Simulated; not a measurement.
# MgCO₃: crystal structure

Magnesite (MgCO₃) in the trigonal space group R3̄c; a = 4.598 Å and c = 14.589 Å. The picture shows the structure after relaxing cell and atoms with LDA.

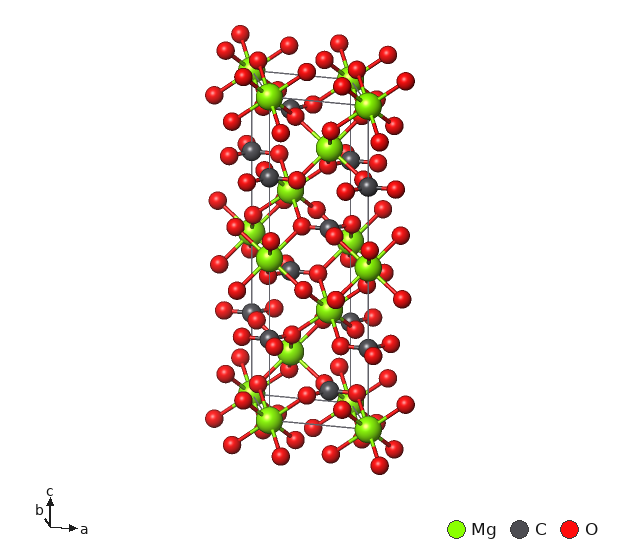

The frame is the conventional cell. Atoms beyond the cell are drawn where they complete the neighbours of those inside.

Each Mg has six O neighbours, 2.07 Å away, at the corners of an octahedron. Around each C lie three O, in a flat triangle, 1.28 Å away. The MgO₆ octahedra share corners with one another. Each O is bound to one C and two Mg. Taken together, the bonds run through the whole crystal in three dimensions.

The conventional cell holds 6 formula units in 267.1 Å³, which makes a density of 3.15 g/cm³.

The run (cell relaxation, LDA, MgCO3, 10 atoms, k-mesh 6×6×6, cutoff 420 eV) took 22 s on 4 threads of Arm Neoverse V1, shared host.
